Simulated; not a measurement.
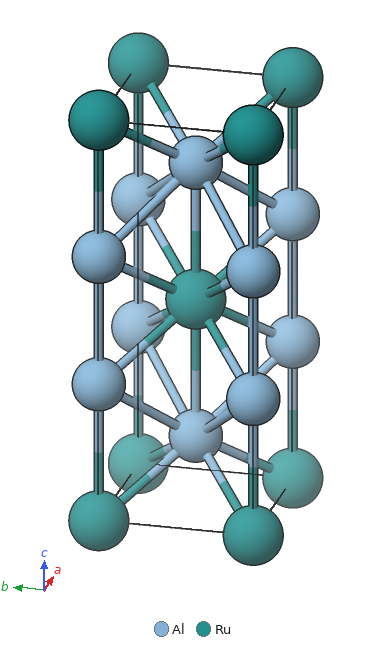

Drawn in the ball-and-stick manner and seen from a general direction. One conventional unit cell is framed, with atoms on its boundary repeated.

Al2Ru, space group I4/mmm (No. 139), a = 3.12 Å, b = 3.12 Å, c = 8.44 Å, α = 90.00°, β = 90.00°, γ = 90.00°.

The calculation used an electronic-structure code, DFT PBE, scalar-relativistic, plane waves, PAW, with an energy cutoff of 420 eV, k-points about 0.16 Å⁻¹ apart, Gaussian smearing of 0.1 eV, no spin polarisation.

What is the electronic character?

A metal: bands cross the Fermi level.

Give the pressure and its sign.

The computed pressure is 4.0 GPa (compressed: it would expand).

It goes back to a structure listed in the Materials Project. Earlier steps of the study may have refined or changed the cell and positions. The program was used for an electronic-structure calculation on it.

Run time: the PBE single point behind this (3 atoms in its input) took 14 s (wall time) on one thread (processor not recorded). The program was a development build.
